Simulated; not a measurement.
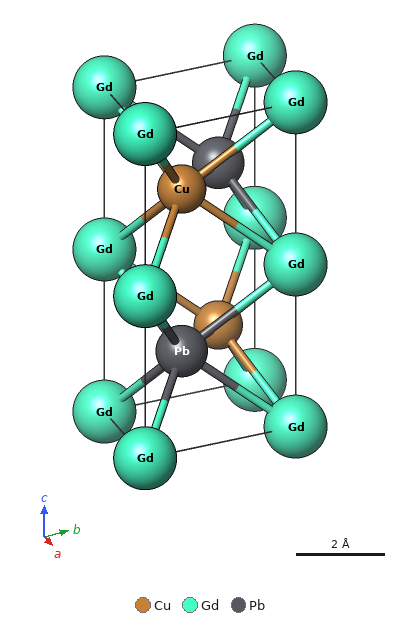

*The starting structure (ball-and-stick view of the cell of the calculation, seen slightly off an axis). An atom can appear more than once, as a periodic image.*

Near neighbours in the periodic cell (some may lie outside the picture): Cu has 6 Gd at 3.27 Å and 3 Pb at 2.65 Å; Gd has 6 Cu at 3.27 Å and 6 Pb at 3.27 Å; Pb has 3 Cu at 2.65 Å and 6 Gd at 3.27 Å.

Run report: GdCuPb, geometry relaxation (part 1 of 3)

System: GdCuPb (P6₃/mmc, 6 atoms in the cell).
Method: DFT r2SCAN, scalar-relativistic, plane waves, PAW, spin-polarised.

The structure derives from a Materials Project entry. Figures and captions count atoms from 1; the log counts them from 0 in places.

## The input
```yaml
crystal:
  lattice:
    - [4.59834682, 0.0, 0.0]
    - [-2.29917341, 3.98228516, 0.0]
    - [0.0, 0.0, 7.61940763]
  atoms:
    - { symbol: Cu, position: [0.3333333333, 0.6666666667, 0.25] }
    - { symbol: Cu, position: [0.6666666667, 0.3333333333, 0.75] }
    - { symbol: Gd, position: [0.0, 0.0, 0.5], spin: 7.85 }
    - { symbol: Gd, position: [0.0, 0.0, 0.0], spin: 7.85 }
    - { symbol: Pb, position: [0.3333333333, 0.6666666667, 0.75] }
    - { symbol: Pb, position: [0.6666666667, 0.3333333333, 0.25] }
basis:
  ecutwfc: 500
kpoints:
  mp_grid: { grid: [9, 9, 4] }
hamiltonian:
  xc: r2scan
scf:
  occupations: { method: gaussian, width: 0.05 }
  lower_state_search: "off"
output:
  forces: true
  stress: true
  eigenvalues: true
  populations: true
  hubbard: { sites: [{ species: Gd, l: f }] }
  write_density: true
  write_potential: true
  elf: true
  volumetric_format: npy
magnetization:
  spin_polarized: true
relax:
  adjacent_minimum: "off"
  f_tol: 0.005
  max_steps: 80
  cell: { stress_tol: 0.05 }
```

Launched with:
```bash
dft run input.yaml --threads 8 --pin off --max-ram 14336MiB --backend cpu --events-out ev --progress --plain --runs-dir out
```

## Output
```
Gd: projections on atomic orbitals take those of the free atom [Kr 4d10] 4f7 5s2 5p6 5d1 6s2, of charge +0.00 (hamiltonian.pseudopotentials.projection_atoms); the dataset's partial waves leave at most 2.5e-4 of an orbital's norm unspanned inside its sphere
Engine: dft, aarch64-unknown-linux-gnu
Pseudopotentials: kind: paw
Pseudopotential: Cu, paw, valence charge 19, recommended cutoff 500 eV (meta_gga), Cu.paw
Pseudopotential: Gd, paw, valence charge 18, recommended cutoff 500 eV (meta_gga), Gd.paw
Pseudopotential: Pb, paw, valence charge 14, recommended cutoff 500 eV (meta_gga), Pb.paw
Functional definition: r2SCAN
  parameter k0 = 0.174
  parameter k1 = 0.065
  parameter a1 = 4.9479
  exchange = r2scan_x(k0 = k0, k1 = k1, a1 = a1)
  correlation = r2scan_c
Crystal: 6 atoms, lattice volume = 139.526 Å³
Basis set: ecut = 500 eV, 3549 PW (Γ), exchange–correlation on 144×144×240 points (64 copies of the dense FFT grid, shifted against one another)
Bands: 71, of which v1, the nominal top of the filled ones, is band 51 counted from 1 (50 counted from 0)
Symmetry: 24 space group operations
Space group: P63/mmc (ITA 194), of the structure as read, at distance tolerance 5.2e-5 Å
Magnetic group: BNS 194.263 (UNI 1493), of the structure as read, at distance tolerance 5.2e-5 Å
k-points: 36 of 324
Non-local potential: Cu, projectors of the file, l = 0: 3, l = 1: 2, l = 2: 3, l = 3: 1
Non-local potential: Gd, projectors of the file, l = 0: 3, l = 1: 2, l = 2: 2, l = 3: 3
Non-local potential: Pb, projectors of the file, l = 0: 2, l = 1: 2, l = 2: 2, l = 3: 2
PAW form: soft (Blöchl's): semilocal exchange-correlation on the pseudo side does not see the compensation charge
PAW frozen core: Cu, regenerated for the run's functional (the file was generated under x = pbe(κ = 0.804, μ = 0.2195149727645171), c = pbe(β = 0.06672455060314922))
PAW frozen core: Gd, regenerated for the run's functional (the file was generated under x = pbe(κ = 0.804, μ = 0.2195149727645171), c = pbe(β = 0.06672455060314922))
PAW frozen core: Pb, regenerated for the run's functional (the file was generated under x = pbe(κ = 0.804, μ = 0.2195149727645171), c = pbe(β = 0.06672455060314922))
PAW one-centre angular grid: Cu, 590 points (default); XC on 160 Gauss nodes
PAW one-centre angular grid: Gd, 2702 points (default); XC on 224 Gauss nodes
PAW one-centre angular grid: Pb, 590 points (default); XC on 160 Gauss nodes
Initial density: superposition of atomic densities (chi_scale 0.1, normalization cell, long waves kept (reshape's long-wave potential 0.00 eV rms))
Starting moments: Σ|m| = 15.7 μB on 2 of 6 sites
Initial wavefunctions: pseudopotential atomic-orbital guess
Functional: x = r2scan, c = r2scan; τ floored in thin density (d = 2e-4 eV/Å³)
SCF iter   1: F=-54040.278689 eV  HF=-55809.994067 eV  |F-HF|=1.77e3  |Δ(HF+E_count)|=         —  Δρ=6.96e-1 (↑4.17e-1 ↓6.96e-1)  dr2=1.72e3  dr2_τ=2.71e0  dr2_m=6.07e1  M=2.908 μB ∫|m|=2.984 μB  β_m=0.30  ethr=3.10e-3  ⟨swp⟩=5.8  Hψ=19029  notcnv=0  defer=15
preconditioner: auto → Kerker (q_TF=auto, 2.589 Å⁻¹)  [metal: Δε(μ)=0.002 eV  Ē_g=11.473 eV  σ=0.050 eV  W_gap=0.02  n_scr=36 (ndim 8)  ℏωp=28.5 eV  f_vac=0.000  D(μ)=21.00/eV (n_scr^D=336)]
spin=Collinear: Kerker preconditioning applied to the charge; magnetization (m = ρ↑ − ρ↓) channel mixes plain (no charge-response kernel on spin).
SCF iter   2: F=-54390.589267 eV  HF=-56072.750721 eV  |F-HF|=1.68e3  |Δ(HF+E_count)|=    2.63e2  Δρ=6.45e-1 (↑6.45e-1 ↓3.91e-1)  dr2=1.41e3  dr2_τ=3.24e0  dr2_m=2.90e1  M=1.828 μB ∫|m|=2.094 μB  β_m=0.30  ethr=3.10e-3  ⟨swp⟩=10.0  Hψ=18347  notcnv=0  defer=656  κ⁻¹=1.0e0(r=1)
SCF iter   3: F=-55543.534203 eV  HF=-55814.860123 eV  |F-HF|=2.71e2  |Δ(HF+E_count)|=    2.58e2  Δρ=3.35e-1 (↑1.42e-1 ↓3.35e-1)  dr2=2.18e2  dr2_τ=2.78e0  dr2_m=2.43e1  M=10.668 μB ∫|m|=10.762 μB  β_m=1.00  ethr=3.10e-3  ⟨swp⟩=5.2  Hψ=15996  notcnv=0  defer=568  κ⁻¹=1.1e-2(r=2)
SCF iter   4: F=-55778.664538 eV  HF=-55783.414038 eV  |F-HF|=4.75e0  |Δ(HF+E_count)|=    3.14e1  Δρ=1.44e-1 (↑1.44e-1 ↓1.28e-1)  dr2=2.29e1  dr2_τ=4.78e-1  dr2_m=1.61e1  M=13.432 μB ∫|m|=13.535 μB  β_m=1.00  ethr=3.10e-3  ⟨swp⟩=4.5  Hψ=14840  notcnv=0  defer=544  κ⁻¹=1.9e-4(r=3)
SCF iter   5: F=-55493.362843 eV  HF=-55797.725233 eV  |F-HF|=3.04e2  |Δ(HF+E_count)|=    1.43e1  Δρ=3.48e-1 (↑3.48e-1 ↓1.07e-1)  dr2=2.62e2  dr2_τ=1.56e-1  dr2_m=2.17e1  M=9.382 μB ∫|m|=9.497 μB  β_m=0.30  ethr=3.10e-3  ⟨swp⟩=5.6  Hψ=14718  notcnv=0  defer=424  κ⁻¹=1.1e-4(r=4)
SCF iter   6: F=-55782.819666 eV  HF=-55787.468193 eV  |F-HF|=4.65e0  |Δ(HF+E_count)|=    1.03e1  Δρ=1.08e-1 (↑3.65e-2 ↓1.08e-1)  dr2=1.50e1  dr2_τ=9.60e-1  dr2_m=4.44e0  M=14.164 μB ∫|m|=14.477 μB  β_m=1.00  ethr=3.10e-3  ⟨swp⟩=4.7  Hψ=14217  notcnv=0  defer=410  κ⁻¹=1.6e-5(r=5)
SCF iter   7: F=-55791.717617 eV  HF=-55786.832143 eV  |F-HF|=4.89e0  |Δ(HF+E_count)|=   6.36e-1  Δρ=4.47e-2 (↑2.67e-2 ↓4.47e-2)  dr2=6.91e0  dr2_τ=3.22e-2  dr2_m=1.11e-1  M=14.272 μB ∫|m|=14.715 μB  β_m=1.00  ethr=3.10e-3  ⟨swp⟩=2.7  Hψ=9818  notcnv=0  defer=503  κ⁻¹=4.4e-6(r=6)
SCF iter   8: F=-55797.920699 eV  HF=-55791.115423 eV  |F-HF|=6.81e0  |Δ(HF+E_count)|=    4.28e0  Δρ=1.96e-2 (↑1.01e-2 ↓1.96e-2)  dr2=1.45e0  dr2_τ=2.12e-2  dr2_m=3.58e-2  M=14.208 μB ∫|m|=14.705 μB  β_m=1.20  ethr=3.10e-3  ⟨swp⟩=4.1  Hψ=11683  notcnv=0  defer=555
Mixer restart at iter 8: flushing history
spin-set hold released at iteration 8 (site moments contracting): the magnetisation degrees of freedom join the quasi-Newton model from the next iteration; the mixer history was flushed
SCF iter   9: F=-55798.559197 eV  HF=-55794.519895 eV  |F-HF|=4.04e0  |Δ(HF+E_count)|=    3.40e0  Δρ=1.30e-2 (↑1.30e-2 ↓1.06e-2)  dr2=7.87e-1  dr2_τ=4.02e-3  dr2_m=3.95e-3  M=14.198 μB ∫|m|=14.689 μB  β_m=1.20  ethr=1.42e-3  ⟨swp⟩=2.3  Hψ=9501  notcnv=0  defer=561  κ⁻¹=1.0e0(r=1)
SCF iter  10: F=-55798.978207 eV  HF=-55797.969926 eV  |F-HF|=1.01e0  |Δ(HF+E_count)|=    3.45e0  Δρ=7.72e-3 (↑7.72e-3 ↓7.23e-3)  dr2=3.59e-1  dr2_τ=5.12e-3  dr2_m=1.57e-3  M=14.225 μB ∫|m|=14.708 μB  β_m=1.20  ethr=7.71e-4  ⟨swp⟩=2.8  Hψ=9802  notcnv=0  defer=558  κ⁻¹=2.9e-1(r=2)
SCF iter  11: F=-55799.151309 eV  HF=-55798.914431 eV  |F-HF|=2.37e-1  |Δ(HF+E_count)|=   9.45e-1  Δρ=2.49e-3 (↑2.33e-3 ↓2.49e-3)  dr2=2.99e-2  dr2_τ=4.72e-4  dr2_m=6.60e-5  M=14.306 μB ∫|m|=14.781 μB  β_m=1.20  ethr=3.52e-4  ⟨swp⟩=4.0  Hψ=10907  notcnv=0  defer=552  κ⁻¹=2.3e-2(r=3)
SCF iter  12: F=-55799.163863 eV  HF=-55798.869264 eV  |F-HF|=2.95e-1  |Δ(HF+E_count)|=   4.52e-2  Δρ=1.87e-3 (↑1.87e-3 ↓1.39e-3)  dr2=1.14e-2  dr2_τ=7.08e-4  dr2_m=2.57e-4  M=14.316 μB ∫|m|=14.798 μB  β_m=1.20  ethr=2.93e-5  ⟨swp⟩=2.9  Hψ=8868  notcnv=0  defer=552  κ⁻¹=2.5e-3(r=4)
SCF iter  13: F=-55799.203680 eV  HF=-55799.191548 eV  |F-HF|=1.21e-2  |Δ(HF+E_count)|=   3.22e-1  Δρ=9.87e-4 (↑9.87e-4 ↓9.04e-4)  dr2=3.86e-3  dr2_τ=4.41e-5  dr2_m=8.26e-6  M=14.295 μB ∫|m|=14.784 μB  β_m=1.20  ethr=1.12e-5  ⟨swp⟩=2.8  Hψ=9403  notcnv=0  defer=552  κ⁻¹=1.0e-3(r=5)
SCF iter  14: F=-55799.193469 eV  HF=-55799.120720 eV  |F-HF|=7.27e-2  |Δ(HF+E_count)|=   7.08e-2  Δρ=9.78e-4 (↑7.20e-4 ↓9.78e-4)  dr2=3.15e-3  dr2_τ=1.19e-4  dr2_m=1.35e-4  M=14.271 μB ∫|m|=14.762 μB  β_m=1.20  ethr=3.78e-6  ⟨swp⟩=3.0  Hψ=12381  notcnv=0  defer=552  κ⁻¹=1.9e-4(r=6)
SCF iter  15: F=-55799.204921 eV  HF=-55799.202110 eV  |F-HF|=2.81e-3  |Δ(HF+E_count)|=   8.14e-2  Δρ=5.48e-4 (↑3.09e-4 ↓5.48e-4)  dr2=6.44e-4  dr2_τ=1.76e-5  dr2_m=1.31e-4  M=14.286 μB ∫|m|=14.773 μB  β_m=1.20  ethr=3.09e-6  ⟨swp⟩=2.3  Hψ=9833  notcnv=0  defer=554  κ⁻¹=1.1e-4(r=7)
SCF iter  16: F=-55799.205720 eV  HF=-55799.205622 eV  |F-HF|=9.83e-5  |Δ(HF+E_count)|=   3.51e-3  Δρ=1.45e-4 (↑1.39e-4 ↓1.45e-4)  dr2=1.18e-4  dr2_τ=1.14e-6  dr2_m=1.34e-6  M=14.289 μB ∫|m|=14.778 μB  β_m=1.20  ethr=6.31e-7  ⟨swp⟩=2.0  Hψ=7937  notcnv=0  defer=554  κ⁻¹=7.2e-5(r=8)
SCF iter  17: F=-55799.205693 eV  HF=-55799.204741 eV  |F-HF|=9.52e-4  |Δ(HF+E_count)|=   8.81e-4  Δρ=1.39e-4 (↑1.25e-4 ↓1.39e-4)  dr2=8.18e-5  dr2_τ=2.71e-6  dr2_m=9.10e-7  M=14.292 μB ∫|m|=14.782 μB  β_m=1.20  ethr=1.15e-7  ⟨swp⟩=2.0  Hψ=7996  notcnv=0  defer=554  κ⁻¹=1.4e-5(r=8)
SCF iter  18: F=-55799.205764 eV  HF=-55799.205840 eV  |F-HF|=7.58e-5  |Δ(HF+E_count)|=   1.10e-3  Δρ=1.92e-4 (↑1.70e-4 ↓1.92e-4)  dr2=1.11e-4  dr2_τ=4.51e-7  dr2_m=4.95e-7  M=14.291 μB ∫|m|=14.782 μB  β_m=1.20  ethr=8.02e-8  ⟨swp⟩=2.2  Hψ=8342  notcnv=0  defer=554  κ⁻¹=4.0e-6(r=8)
SCF iter  19: F=-55799.205747 eV  HF=-55799.205540 eV  |F-HF|=2.07e-4  |Δ(HF+E_count)|=   3.00e-4  Δρ=4.16e-5 (↑4.16e-5 ↓3.52e-5)  dr2=6.13e-6  dr2_τ=6.74e-7  dr2_m=2.55e-7  M=14.290 μB ∫|m|=14.781 μB  β_m=1.20  ethr=8.02e-8  ⟨swp⟩=2.0  Hψ=7645  notcnv=0  defer=554  κ⁻¹=5.6e-5(r=8)
SCF iter  20: F=-55799.205784 eV  HF=-55799.205763 eV  |F-HF|=2.09e-5  |Δ(HF+E_count)|=   2.23e-4  Δρ=1.97e-5 (↑1.97e-5 ↓1.82e-5)  dr2=9.71e-7  dr2_τ=1.44e-7  dr2_m=4.15e-8  M=14.290 μB ∫|m|=14.781 μB  β_m=1.20  ethr=6.01e-9  ⟨swp⟩=2.1  Hψ=7657  notcnv=0  defer=554  κ⁻¹=1.6e-5(r=8)
SCF iter  21: F=-55799.205793 eV  HF=-55799.205793 eV  |F-HF|=1.06e-7  |Δ(HF+E_count)|=   2.95e-5  Δρ=1.26e-5 (↑1.21e-5 ↓1.26e-5)  dr2=6.38e-7  dr2_τ=8.57e-9  dr2_m=3.21e-9  M=14.291 μB ∫|m|=14.782 μB  β_m=1.20  ethr=9.52e-10  ⟨swp⟩=3.0  Hψ=9712  notcnv=0  defer=554  κ⁻¹=9.7e-6(r=8)
SCF iter  22: F=-55799.205792 eV  HF=-55799.205792 eV  |F-HF|=1.58e-7  |Δ(HF+E_count)|=   6.94e-7  Δρ=9.99e-6 (↑7.83e-6 ↓9.99e-6)  dr2=3.49e-7  dr2_τ=5.13e-9  dr2_m=2.83e-9  M=14.291 μB ∫|m|=14.782 μB  β_m=1.20  ethr=6.25e-10  ⟨swp⟩=2.0  Hψ=7637  notcnv=0  defer=554  κ⁻¹=4.5e-6(r=8)
SCF iter  23: F=-55799.205793 eV  HF=-55799.205791 eV  |F-HF|=1.26e-6  |Δ(HF+E_count)|=   4.76e-7  Δρ=3.25e-6 (↑3.25e-6 ↓2.51e-6)  dr2=2.46e-8  dr2_τ=1.94e-9  dr2_m=1.56e-9  M=14.291 μB ∫|m|=14.782 μB  β_m=1.20  ethr=9.80e-11  ⟨swp⟩=18.0  Hψ=42656  notcnv=0  κ⁻¹=7.2e-6(r=8)
SCF iter  24: F=-55799.205793 eV  HF=-55799.205793 eV  |F-HF|=5.63e-8  |Δ(HF+E_count)|=   1.38e-6  Δρ=1.95e-6 (↑1.95e-6 ↓1.90e-6)  dr2=1.10e-8  dr2_τ=1.67e-10  dr2_m=7.41e-11  M=14.291 μB ∫|m|=14.782 μB  β_m=1.20  ethr=2.41e-11  ⟨swp⟩=9.3  Hψ=31483  notcnv=0  κ⁻¹=7.1e-6(r=8)
SCF iter  25: F=-55799.205793 eV  HF=-55799.205793 eV  |F-HF|=1.94e-8  |Δ(HF+E_count)|=   4.21e-8  Δρ=1.45e-6 (↑1.42e-6 ↓1.45e-6)  dr2=6.15e-9  dr2_τ=4.70e-11  dr2_m=3.47e-11  M=14.291 μB ∫|m|=14.782 μB  ethr=1.08e-11  ⟨swp⟩=7.7  Hψ=26684  notcnv=0
SCF 1 converged in 25 iterations: F = -55799.205793 eV  dr2 = 6.15e-9
  greatest PAW one-centre occupation: 1.000 electrons in one spin orbital (limit 2), on the Cu atom at site 1 (counted from 0), in its partial waves of l = 0
relax step   1: F+E_penalty+E_count = -55799.20579288 eV  Δ(F+E_penalty+E_count) = +0.000e0 eV  max|allowed force component| = 2.591e-16 eV/Å  Δτ_max = 0.0000 Å  P = -0.736 GPa  Ω = 139.526 Å³  (25 SCF iters, dr2 threshold 1.00e-7 eV, accepted)
Crystal: 6 atoms, lattice volume = 137.213 Å³
Basis set: ecut = 500 eV, 3453 PW (Γ), exchange–correlation on 144×144×240 points (64 copies of the dense FFT grid, shifted against one another)
Initial density: handed on by an earlier stage of this run
Starting moments: Σ|m| = 15.7 μB on 2 of 6 sites; this step starts from the density that it was given
Initial wavefunctions: those handed on with the density
iter 1 solved again at ethr=2.23e-5 eV; its pass at ethr=3.10e-3 eV (dr2=2.27e-2 eV) is discarded
```

Cost: the r2SCAN cell relaxation behind this (6 atoms in its input) took 85 s on 8 threads of Arm Neoverse V1, with a peak memory of 1.7 GiB. The host was shared, and the program was a development build.
